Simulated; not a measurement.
**BN (R3m): how far a G0W0 gap depends on its settings**

How well converged is a G0W0 gap of BN (database structure)?

Program: an electronic-structure code. G0W0, plane waves. Calculated at 0 K for a non-magnetic cell.

**1. The cell**

The cell was relaxed beforehand with r2SCAN+rVV10.

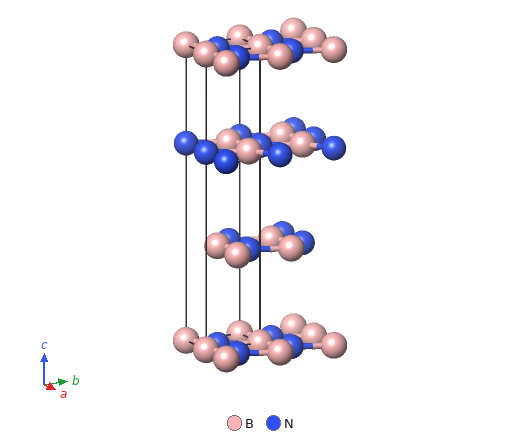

The cell seen slightly off an axis (boron pink, nitrogen blue). 2×2×1 conventional cells are drawn.

As a file:

```cif
data_structure
_symmetry_space_group_name_H-M 'R3m:H'
_symmetry_Int_Tables_number 160
_cell_length_a 2.5002
_cell_length_b 2.5002
_cell_length_c 9.7600
_cell_angle_alpha 90.000
_cell_angle_beta 90.000
_cell_angle_gamma 120.000
_cell_volume 52.84
loop_
_atom_site_label
_atom_site_type_symbol
_atom_site_symmetry_multiplicity
_atom_site_Wyckoff_symbol
_atom_site_fract_x
_atom_site_fract_y
_atom_site_fract_z
_atom_site_occupancy
B1 B 3 a 0.00000 0.00000 0.00031 1
N1 N 3 a 0.66667 0.33333 0.00059 1
```

**2. From PBE, 150 empty bands, 100 eV**

input.yaml

```yaml
crystal:
  lattice:
    - [1.2501241111, 0.7217594921, 3.2533304082]
    - [-1.2501241111, 0.7217594921, 3.2533304082]
    - [0.0, -1.4435189842, 3.2533304082]
  atoms:
    - { symbol: B, position: [0.9996880823, 0.9996880823, 0.9996880823] }
    - { symbol: "N", position: [0.3327449177, 0.3327449177, 0.3327449177] }
kpoints:
  mp_grid: { grid: [4, 4, 4] }
hamiltonian:
  xc: pbe
scf:
  occupations: { method: fixed }
gw:
  n_empty_bands: 150
  ecut_chi: 100
  qp_bands: [v1, c1]
  qp_kpoints: band_edges
  screening: { model: contour_deformation }
```

Started as:

```sh
> dft run input.yaml --threads 4 --pin off --max-ram 4608MiB --backend cpu --events-out ev --progress --plain --runs-dir out
```

Standard output:

```text
Warning: RAYON_NUM_THREADS=4 ignored (pool sized by the plan → 4); use --threads N
Engine: dft, aarch64-unknown-linux-gnu
Pseudopotentials: kind: paw
Pseudopotential: B, paw, valence charge 3, recommended cutoff 420 eV (normal), B.paw
Pseudopotential: N, paw, valence charge 5, recommended cutoff 420 eV (normal), N.paw
Functional definition: PBE
  parameter kappa = 0.804
  parameter beta = 0.06672455060314922
  exchange = pbe_x(kappa = kappa, mu = beta*pi^2/3)
  correlation = pbe_c(beta = beta)
Crystal: 2 atoms, lattice volume = 17.613 Å³
Basis set: ecut = 420 eV, 347 PW (Γ)
Bands: 8, of which v1, the nominal top of the filled ones, is band 4 counted from 1 (3 counted from 0)
Symmetry: 6 space group operations
Space group: R3m (ITA 160), of the structure as read, at distance tolerance 2.6e-5 Å
k-points: 13 of 64 (time reversal used)
Non-local potential: B, projectors of the file, l = 0: 2, l = 1: 2, l = 2: 1
Non-local potential: N, projectors of the file, l = 0: 2, l = 1: 2, l = 2: 1
PAW form: soft (Blöchl's): semilocal exchange-correlation on the pseudo side does not see the compensation charge
PAW one-centre angular grid: B, 110 points (default); XC on 64 Gauss nodes
PAW one-centre angular grid: N, 110 points (default); XC on 64 Gauss nodes
Initial density: superposition of atomic densities (neutral atoms: chi_scale 0, normalization atom), corrected by the library's trained network
Initial wavefunctions: pseudopotential atomic-orbital guess
Functional: x = pbe(κ = 0.804, μ = 0.2195149727645171), c = pbe(β = 0.06672455060314922)
SCF iter   1: F=—  HF=-542.378261 eV  |F-HF|=—  |Δ(HF+E_count)|=         —  Δρ=2.09e-3  dr2=2.55e-4  ethr=1.77e-3  ⟨swp⟩=4.0  Hψ=592  notcnv=0  defer=21
preconditioner: auto → none  [insulator: Δε(μ)=4.655 eV  Ē_g=18.757 eV  n_scr=2 (ndim 8)  ℏωp=25.0 eV  f_vac=0.000  ε∞_Penn≈2.8]
SCF iter   2: F=—  HF=-542.379166 eV  |F-HF|=—  |Δ(HF+E_count)|=   9.05e-4  Δρ=1.09e-3  dr2=5.05e-5  ethr=3.19e-6  ⟨swp⟩=2.0  Hψ=289  notcnv=0  defer=23
SCF iter   3: F=—  HF=-542.379329 eV  |F-HF|=—  |Δ(HF+E_count)|=   1.63e-4  Δρ=4.90e-4  dr2=1.06e-5  ethr=6.31e-7  ⟨swp⟩=2.1  Hψ=167  notcnv=0  defer=22
SCF iter   4: F=—  HF=-542.379376 eV  |F-HF|=—  |Δ(HF+E_count)|=   4.65e-5  Δρ=5.18e-5  dr2=2.65e-7  ethr=1.32e-7  ⟨swp⟩=2.0  Hψ=176  notcnv=0  defer=26
iter 5 did not close the SCF: its close was put off for the readings that it lacked (scf_convergence_deferred on its scf_iter line)
SCF iter   5: F=-542.379376 eV  HF=-542.379376 eV  |F-HF|=5.14e-8  |Δ(HF+E_count)|=   1.77e-8  Δρ=1.42e-5  dr2=1.45e-8  ethr=3.32e-9  ⟨swp⟩=2.0  Hψ=156  notcnv=0  defer=26
SCF iter   6: F=-542.379376 eV  HF=-542.379376 eV  |F-HF|=1.83e-9  |Δ(HF+E_count)|=   5.63e-8  Δρ=2.10e-6  dr2=3.62e-10  ethr=1.82e-10  ⟨swp⟩=3.7  Hψ=510  notcnv=0
SCF 1 converged in 6 iterations: F = -542.379376 eV  dr2 = 3.62e-10
NSCF: frozen V_eff on 13 k-points
G₀W₀ screening: q 1/13
G₀W₀ screening: q 2/13 (q-point 5)
G₀W₀ screening: q 3/13 (q-point 2)
G₀W₀ screening: q 4/13
G₀W₀ screening: q 5/13 (q-point 6)
G₀W₀ screening: q 6/13 (q-point 9)
G₀W₀ screening: q 7/13 (q-point 10)
G₀W₀ screening: q 8/13 (q-point 11)
G₀W₀ screening: q 9/13 (q-point 12)
G₀W₀ screening: q 10/13 (q-point 3)
G₀W₀ screening: q 11/13 (q-point 7)
G₀W₀ screening: q 12/13 (q-point 8)
G₀W₀ screening: q 13/13
G₀W₀ self-energy: k 1/5
G₀W₀ self-energy: k 2/5
G₀W₀ self-energy: k 3/5
G₀W₀ self-energy: k 4/5
G₀W₀ self-energy: k 5/5
G₀W₀ screening: q 1/13
G₀W₀ screening: q 2/13 (q-point 5)
G₀W₀ screening: q 3/13 (q-point 2)
G₀W₀ screening: q 4/13
G₀W₀ screening: q 5/13 (q-point 6)
G₀W₀ screening: q 6/13 (q-point 9)
G₀W₀ screening: q 7/13 (q-point 10)
G₀W₀ screening: q 8/13 (q-point 11)
G₀W₀ screening: q 9/13 (q-point 12)
G₀W₀ screening: q 10/13 (q-point 3)
G₀W₀ screening: q 11/13 (q-point 7)
G₀W₀ screening: q 12/13 (q-point 8)
G₀W₀ screening: q 13/13
G₀W₀ self-energy: k 6/6
NSCF: frozen V_eff on 1 k-points
NSCF: frozen V_eff on 1 k-points
NSCF: frozen V_eff on 1 k-points
SCF converged after 6 iterations
Free energy (F): -542.379376 eV
Harris-Foulkes:  -542.379376 eV  (|F-HF|=1.83e-9)
Internal energy: -542.379376 eV  (E = F + TS)
E sigma→0 (E₀):  -542.379376 eV
Fermi energy:    4.517721 eV
--- Per-component energies (eV) ---
  E_band       = -17.121268
  E_kinetic    = 183.813225
  E_local      = -336.766059  (includes V_loc(G=0)·N_el)
  E_nonlocal   = 57.826014
  E_hartree    = 107.694712
  E_xc         = -92.279855
  E_vxc        = -114.497966  (∫ρ·V_xc dr)
  E_paw        = -206.858661  (= ΣΔE_a)
  E_vpaw       = -22.886027  (= ΣTr[D̂ρ^β])
  E_aug_tail   = 0.000101  (compensation charges beyond the density's cutoff)
  E_ewald      = -255.808852
  E_smearing   = -0.000000  (= −TS)
  E_closure    = -0.000000  (closes the sum)
  Σ components = -542.379376   (vs F -542.379376, Δ=0.00e0)
--- Band table (eV; the first three rows and the last of 13) ---
  k-point 0: bands = ["-12.8591", "0.9828", "3.6949", "3.6949", "10.3586", "16.7112", "16.7112", "18.1895"]
  k-point 1: bands = ["-11.6589", "-0.1170", "2.0845", "2.2416", "12.3728", "14.7559", "16.4942", "21.1910"]
  k-point 2: bands = ["-9.6354", "-3.9860", "0.9068", "4.4263", "10.3243", "14.9933", "18.2396", "20.3718"]
  k-point 12: bands = ["-12.5190", "-1.3346", "3.6705", "3.6705", "15.4889", "16.6176", "16.6176", "17.4407"]
--- G₀W₀: contour deformation, 6 samples at zero and on the imaginary axis and 1 off it, 64 q-points, 150 empty bands' worth ---
  eigenvalues of the whole cell's RPA ε∞ on this k-mesh (on a slab, of 1 + 4πα/V) = 2.5747, 4.6576, 4.6576; static W/v taken at q = 0 is 0.229358
  gw.qp_kpoints: band_edges: 6 of 13 stored k-points solved, in 2 passes; an edge of the gap read off the rows below is read off those points alone
    valence top: of the k-points left out ik 7 came nearest to being solved in a further pass, in band 4 (counted from 1, as in the quasiparticle table): it holds the edge there only if its correction is more favourable than any solved in that band by at least 0.835 eV; those differ by 0.166 eV
    conduction bottom: of the k-points left out ik 11 came nearest to being solved in a further pass, in band 5 (counted from 1, as in the quasiparticle table): it holds the edge there only if its correction is more favourable than any solved in that band by at least 1.203 eV; those differ by 0.670 eV
    ik  band        ε_KS         Σx   Σc(E_QP)       V_xc       Z   E_QP_lin       E_QP  E_QP is
     0     4      3.6949   -23.8279     3.5544   -19.2292  0.7943     2.6386     2.6506  root
     0     5     10.3586    -5.1579    -4.1170    -9.4837  0.8367    10.5678    10.5673  root
     2     4      4.4263   -20.4165     2.8077   -16.6890  0.7831     3.4968     3.5066  root
     2     5     10.3243    -6.4329    -4.7466   -11.9773  0.8091    11.1289    11.1220  root
     4     4      3.8456   -19.5412     2.7841   -15.7577  0.7824     2.8336     2.8462  root
     4     5     10.6784    -7.1990    -4.7332   -12.8015  0.8027    11.5563    11.5477  root
     5     4      4.5177   -20.4924     2.7153   -16.8991  0.7837     3.6311     3.6397  root
     5     5     10.8330    -6.5050    -4.9846   -12.3685  0.8010    11.7211    11.7118  root
     6     4      3.7294   -19.7447     2.9523   -15.7503  0.7801     2.6730     2.6874  root
     6     5      9.1819    -6.2715    -4.3178   -11.2140  0.8194     9.8101     9.8066  root
     9     4      3.9956   -19.8246     2.8590   -15.9688  0.7820     2.9864     2.9989  root
     9     5      9.9592    -6.7535    -4.5776   -12.1035  0.8107    10.7376    10.7315  root
```

It took 7 s on 4 threads of Arm Neoverse N1, shared host; peak memory 0.32 GiB.

With 150 empty bands and 100 eV for the screening, the 4×4×4 mesh shows 4.66 eV for PBE and 6.17 eV for the quasiparticles (+1.51 eV). The renormalisation factors Z of the two edge bands lie between 0.78 and 0.84.

**3. From PBE, 8 empty bands, 80 eV**

Changes to input.yaml since step 2:

```diff
@@ -15,4 +15,4 @@
 gw:
-  n_empty_bands: 150
-  ecut_chi: 100
+  n_empty_bands: 8
+  ecut_chi: 80
   qp_bands: [v1, c1]
```

Started as:

```sh
> dft run input.yaml --threads 4 --pin off --max-ram 4608MiB --backend cpu --events-out ev --progress --plain --runs-dir out
```

Standard output, shortened:

```text
Warning: RAYON_NUM_THREADS=4 ignored (pool sized by the plan → 4); use --threads N
[...]
[... 4 set-up lines as earlier in the session ...]
[...]
Crystal: 2 atoms, lattice volume = 17.613 Å³
Basis set: ecut = 420 eV, 347 PW (Γ)
Bands: 8, of which v1, the nominal top of the filled ones, is band 4 counted from 1 (3 counted from 0)
[... 2 set-up lines as earlier in the session ...]
k-points: 13 of 64 (time reversal used)
[...]
SCF iter   1: F=—  HF=-542.378261 eV  |F-HF|=—  |Δ(HF+E_count)|=         —  Δρ=2.09e-3  dr2=2.55e-4  ethr=1.77e-3  ⟨swp⟩=4.0  Hψ=592  notcnv=0  defer=21
[...]
     0     4      3.6949   -23.8279     4.3516   -19.2292  0.7991     3.4471     3.4477  root
     0     5     10.3586    -5.1579    -3.5415    -9.4837  0.8407    11.1484    11.1429  root
     2     4      4.4263   -20.4165     3.5552   -16.6890  0.7881     4.2537     4.2540  root
     2     5     10.3243    -6.4329    -3.8982   -11.9773  0.8147    12.0031    11.9705  root
     4     4      3.8456   -19.5412     3.4849   -15.7577  0.7869     3.5459     3.5469  root
     4     5     10.6784    -7.1990    -3.8676   -12.8015  0.8083    12.4518    12.4133  root
     5     4      4.5177   -20.4924     3.4741   -16.8991  0.7888     4.3983     4.3985  root
     5     5     10.8330    -6.5050    -4.1140   -12.3685  0.8065    12.6242    12.5824  root
     6     4      3.7294   -19.7447     3.6438   -15.7503  0.7845     3.3774     3.3789  root
     6     5      9.1819    -6.2715    -3.5352   -11.2140  0.8245    10.6085    10.5891  root
     9     4      3.9956   -19.8246     3.5677   -15.9688  0.7866     3.7066     3.7076  root
     9     5      9.9592    -6.7535    -3.7368   -12.1035  0.8163    11.6018    11.5723  root
```

Wall time 1.5 s (4 threads of Arm Neoverse N1, shared host); peak memory 0.24 GiB.

The run ends with 6.19 eV on its mesh, which is not to be quoted. So few empty bands can't build the screening or the self-energy.

**4. From PBE, 60 empty bands, 80 eV**

Changes to input.yaml since step 3:

```diff
@@ -15,3 +15,3 @@
 gw:
-  n_empty_bands: 8
+  n_empty_bands: 60
   ecut_chi: 80
```

Started as:

```sh
> dft run input.yaml --threads 4 --pin off --max-ram 4608MiB --backend cpu --events-out ev --progress --plain --runs-dir out
```

Standard output:

```text
Warning: RAYON_NUM_THREADS=4 ignored (pool sized by the plan → 4); use --threads N
[... 9 set-up lines as earlier in the session ...]
Crystal: 2 atoms, lattice volume = 17.613 Å³
Basis set: ecut = 420 eV, 347 PW (Γ)
Bands: 8, of which v1, the nominal top of the filled ones, is band 4 counted from 1 (3 counted from 0)
[... 2 set-up lines as earlier in the session ...]
k-points: 13 of 64 (time reversal used)
[... 8 set-up lines as earlier in the session ...]
SCF iter   1: F=—  HF=-542.378261 eV  |F-HF|=—  |Δ(HF+E_count)|=         —  Δρ=2.09e-3  dr2=2.55e-4  ethr=1.77e-3  ⟨swp⟩=4.0  Hψ=592  notcnv=0  defer=21
preconditioner: auto → none  [insulator: Δε(μ)=4.655 eV  Ē_g=18.757 eV  n_scr=2 (ndim 8)  ℏωp=25.0 eV  f_vac=0.000  ε∞_Penn≈2.8]
SCF iter   2: F=—  HF=-542.379166 eV  |F-HF|=—  |Δ(HF+E_count)|=   9.05e-4  Δρ=1.09e-3  dr2=5.05e-5  ethr=3.19e-6  ⟨swp⟩=2.0  Hψ=289  notcnv=0  defer=23
SCF iter   3: F=—  HF=-542.379329 eV  |F-HF|=—  |Δ(HF+E_count)|=   1.63e-4  Δρ=4.90e-4  dr2=1.06e-5  ethr=6.31e-7  ⟨swp⟩=2.1  Hψ=167  notcnv=0  defer=22
SCF iter   4: F=—  HF=-542.379376 eV  |F-HF|=—  |Δ(HF+E_count)|=   4.65e-5  Δρ=5.18e-5  dr2=2.65e-7  ethr=1.32e-7  ⟨swp⟩=2.0  Hψ=176  notcnv=0  defer=26
iter 5 did not close the SCF: its close was put off for the readings that it lacked (scf_convergence_deferred on its scf_iter line)
SCF iter   5: F=-542.379376 eV  HF=-542.379376 eV  |F-HF|=5.14e-8  |Δ(HF+E_count)|=   1.77e-8  Δρ=1.42e-5  dr2=1.45e-8  ethr=3.32e-9  ⟨swp⟩=2.0  Hψ=156  notcnv=0  defer=26
SCF iter   6: F=-542.379376 eV  HF=-542.379376 eV  |F-HF|=1.83e-9  |Δ(HF+E_count)|=   5.63e-8  Δρ=2.10e-6  dr2=3.62e-10  ethr=1.82e-10  ⟨swp⟩=3.7  Hψ=510  notcnv=0
SCF 1 converged in 6 iterations: F = -542.379376 eV  dr2 = 3.62e-10
NSCF: frozen V_eff on 13 k-points
G₀W₀ screening: q 1/13
G₀W₀ screening: q 2/13 (q-point 5)
G₀W₀ screening: q 3/13 (q-point 2)
G₀W₀ screening: q 4/13
G₀W₀ screening: q 5/13 (q-point 6)
G₀W₀ screening: q 6/13 (q-point 9)
G₀W₀ screening: q 7/13 (q-point 10)
G₀W₀ screening: q 8/13 (q-point 11)
G₀W₀ screening: q 9/13 (q-point 12)
G₀W₀ screening: q 10/13 (q-point 3)
G₀W₀ screening: q 11/13 (q-point 7)
G₀W₀ screening: q 12/13 (q-point 8)
G₀W₀ screening: q 13/13
G₀W₀ self-energy: k 1/5
G₀W₀ self-energy: k 2/5
G₀W₀ self-energy: k 3/5
G₀W₀ self-energy: k 4/5
G₀W₀ self-energy: k 5/5
G₀W₀ screening: q 1/13
G₀W₀ screening: q 2/13 (q-point 5)
G₀W₀ screening: q 3/13 (q-point 2)
G₀W₀ screening: q 4/13
G₀W₀ screening: q 5/13 (q-point 6)
G₀W₀ screening: q 6/13 (q-point 9)
G₀W₀ screening: q 7/13 (q-point 10)
G₀W₀ screening: q 8/13 (q-point 11)
G₀W₀ screening: q 9/13 (q-point 12)
G₀W₀ screening: q 10/13 (q-point 3)
G₀W₀ screening: q 11/13 (q-point 7)
G₀W₀ screening: q 12/13 (q-point 8)
G₀W₀ screening: q 13/13
G₀W₀ self-energy: k 6/6
NSCF: frozen V_eff on 1 k-points
NSCF: frozen V_eff on 1 k-points
NSCF: frozen V_eff on 1 k-points
SCF converged after 6 iterations
Free energy (F): -542.379376 eV
Harris-Foulkes:  -542.379376 eV  (|F-HF|=1.83e-9)
Internal energy: -542.379376 eV  (E = F + TS)
E sigma→0 (E₀):  -542.379376 eV
Fermi energy:    4.517721 eV
--- Per-component energies (eV) ---
  E_band       = -17.121268
  E_kinetic    = 183.813225
  E_local      = -336.766059  (includes V_loc(G=0)·N_el)
  E_nonlocal   = 57.826014
  E_hartree    = 107.694712
  E_xc         = -92.279855
  E_vxc        = -114.497966  (∫ρ·V_xc dr)
  E_paw        = -206.858661  (= ΣΔE_a)
  E_vpaw       = -22.886027  (= ΣTr[D̂ρ^β])
  E_aug_tail   = 0.000101  (compensation charges beyond the density's cutoff)
  E_ewald      = -255.808852
  E_smearing   = -0.000000  (= −TS)
  E_closure    = -0.000000  (closes the sum)
  Σ components = -542.379376   (vs F -542.379376, Δ=0.00e0)
--- Band table (eV; the first three rows and the last of 13) ---
  k-point 0: bands = ["-12.8591", "0.9828", "3.6949", "3.6949", "10.3586", "16.7112", "16.7112", "18.1895"]
  k-point 1: bands = ["-11.6589", "-0.1170", "2.0845", "2.2416", "12.3728", "14.7559", "16.4942", "21.1910"]
  k-point 2: bands = ["-9.6354", "-3.9860", "0.9068", "4.4263", "10.3243", "14.9933", "18.2396", "20.3718"]
  k-point 12: bands = ["-12.5190", "-1.3346", "3.6705", "3.6705", "15.4889", "16.6176", "16.6176", "17.4407"]
--- G₀W₀: contour deformation, 6 samples at zero and on the imaginary axis and 1 off it, 64 q-points, 60 empty bands' worth ---
  eigenvalues of the whole cell's RPA ε∞ on this k-mesh (on a slab, of 1 + 4πα/V) = 2.5746, 4.6734, 4.6734; static W/v taken at q = 0 is 0.228579
  gw.qp_kpoints: band_edges: 6 of 13 stored k-points solved, in 2 passes; an edge of the gap read off the rows below is read off those points alone
    valence top: of the k-points left out ik 7 came nearest to being solved in a further pass, in band 4 (counted from 1, as in the quasiparticle table): it holds the edge there only if its correction is more favourable than any solved in that band by at least 0.835 eV; those differ by 0.183 eV
    conduction bottom: of the k-points left out ik 11 came nearest to being solved in a further pass, in band 5 (counted from 1, as in the quasiparticle table): it holds the edge there only if its correction is more favourable than any solved in that band by at least 1.140 eV; those differ by 0.760 eV
    ik  band        ε_KS         Σx   Σc(E_QP)       V_xc       Z   E_QP_lin       E_QP  E_QP is
     0     4      3.6949   -23.8279     3.7541   -19.2292  0.7956     2.8425     2.8502  root
     0     5     10.3586    -5.1579    -4.1013    -9.4837  0.8373    10.5835    10.5831  root
     2     4      4.4263   -20.4165     2.9380   -16.6890  0.7856     3.6298     3.6368  root
     2     5     10.3243    -6.4329    -4.6521   -11.9773  0.8104    11.2252    11.2166  root
     4     4      3.8456   -19.5412     2.8987   -15.7577  0.7847     2.9512     2.9608  root
     4     5     10.6784    -7.1990    -4.6223   -12.8015  0.8043    11.6695    11.6586  root
     5     4      4.5177   -20.4924     2.8485   -16.8991  0.7862     3.7669     3.7729  root
     5     5     10.8330    -6.5050    -4.8791   -12.3685  0.8025    11.8291    11.8173  root
     6     4      3.7294   -19.7447     3.0666   -15.7503  0.7824     2.7906     2.8017  root
     6     5      9.1819    -6.2715    -4.2393   -11.2140  0.8204     9.8895     9.8851  root
     9     4      3.9956   -19.8246     2.9776   -15.9688  0.7844     3.1081     3.1175  root
     9     5      9.9592    -6.7535    -4.4813   -12.1035  0.8121    10.8356    10.8279  root
```

Wall time 3.4 s (4 threads of Arm Neoverse N1, shared host); peak memory 0.28 GiB.

On its 4×4×4 mesh the gap goes from 4.66 eV (PBE) to 6.11 eV, a shift of +1.45 eV, with 60 empty bands and a screening cutoff of 80 eV. The renormalisation factors Z of the two edge bands lie between 0.78 and 0.84.

**5. From HSE06, 100000 empty bands, 80 eV**

Changes to input.yaml since step 4:

```diff
@@ -11,3 +11,3 @@
 hamiltonian:
-  xc: pbe
+  xc: hse06
 scf:
@@ -15,3 +15,3 @@
 gw:
-  n_empty_bands: 60
+  n_empty_bands: 100000
   ecut_chi: 80
```

Started as:

```sh
> dft run input.yaml --threads 4 --pin off --max-ram 4608MiB --backend cpu --events-out ev --progress --plain --runs-dir out
```

Standard output:

```text
Error: inconsistent input (gw.n_empty_bands, basis.ecutwfc): the count of 100004 bands up to the last of gw.n_empty_bands exceeds the smallest per-k basis n_pw = 336 of the GW NSCF pass (the SCF k-mesh) (at k = [0.000000, 0.250000, -0.250000] in reciprocal lattice vectors) — raise basis.ecutwfc, or ask for fewer bands where the run can do with them
```

It took 0.54 s on 4 threads of Arm Neoverse N1, shared host; peak memory 0.13 GiB.

The program stopped this run and gives no value; its message says why. The input asks for more bands than the basis holds.

**6. Results**

```
start  potentials  frequencies  empty bands  cutoff (eV)   mesh  Kohn-Sham gap (eV)  G0W0 gap (eV)
  PBE         PAW         full          150          100  4×4×4                4.66           6.17
  PBE         PAW         full           60           80  4×4×4                4.66           6.11
```

Gaps are those on each run's own mesh. Runs that failed or were set aside have no row.

What this shows: Over the runs in the table the G0W0 gap on the mesh spans 6.11 to 6.17 eV, and the shift from the starting levels +1.45 to +1.50 eV; where more than one setting differs between two runs, no single one explains their difference. G0W0 here is at a finite number of bands, screening cutoff and k mesh, not at the basis limit.
